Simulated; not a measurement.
# CaC₂: crystal structure

CaC₂ (space group C2/c, No. 15); a = 6.520 Å, b = 4.084 Å, c = 7.291 Å and β = 106.1°. Cell and atoms were relaxed with PBEsol.

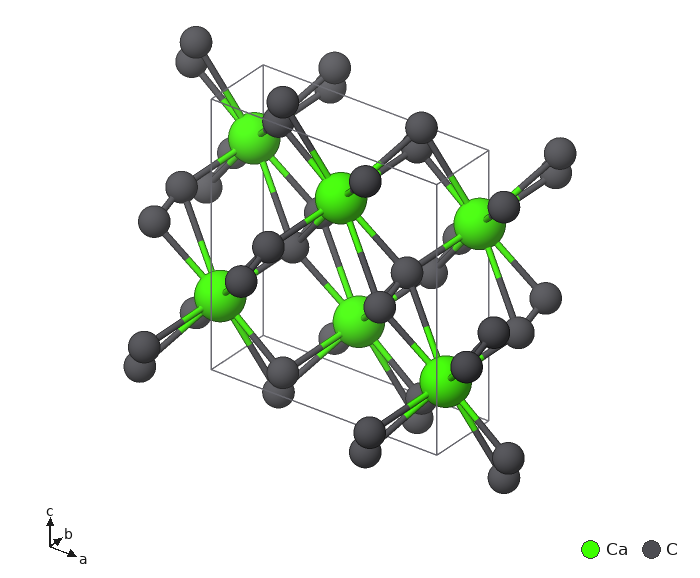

Thin lines mark the conventional cell. Atoms beyond the cell are drawn where they complete the neighbours of those inside.

Around each Ca lie ten C, eight at 2.54–2.81 Å and two at 3.07 Å. Each C is bound to one C and five Ca. Taken together, the bonds run through the whole crystal in three dimensions.

The conventional cell holds 4 formula units in 186.5 Å³, which makes a density of 2.28 g/cm³. Whether CaC₂ takes this structure at room conditions isn't tested here.

The run (cell relaxation, PBEsol, CaC2, 6 atoms, k-mesh 8×8×4, cutoff 420 eV) took 19 s on 4 threads of Arm Neoverse V2, shared host.
